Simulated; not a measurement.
# Atoms in IrSbS

IrSbS in the cubic space group P2₁3, a = 6.023 Å. The picture shows the structure after relaxing cell and atoms with PBEsol.

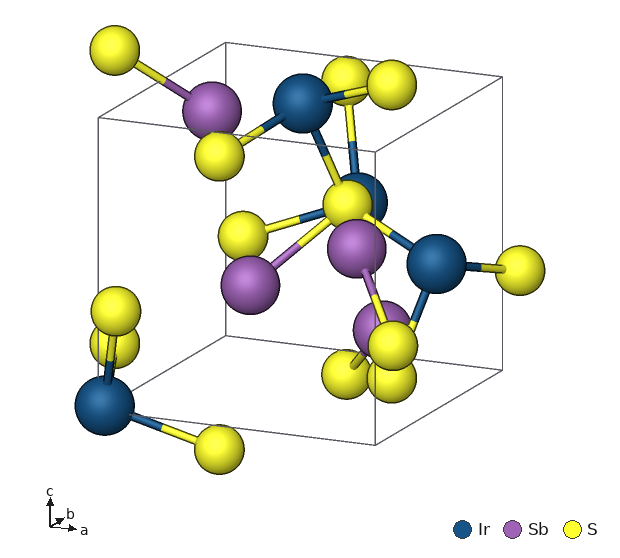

Thin lines mark the conventional cell. Atoms beyond the cell are drawn where they complete the neighbours of those inside.

**How many S atoms surround each Ir, and how far away?** Three S, 2.43 Å away.

**How many S atoms surround each Sb, and how far away?** One S, 2.51 Å away.

**And seen from S: to which atoms is it bound?** To three Ir and one Sb.

The structure is taken as given: this run doesn't tell whether it is the form that the compound takes at room conditions.

The run (cell relaxation, PBEsol, SbIrS, 12 atoms, k-mesh 5×5×5, cutoff 420 eV) took 37 s on 4 threads of Arm Neoverse V1, shared host.
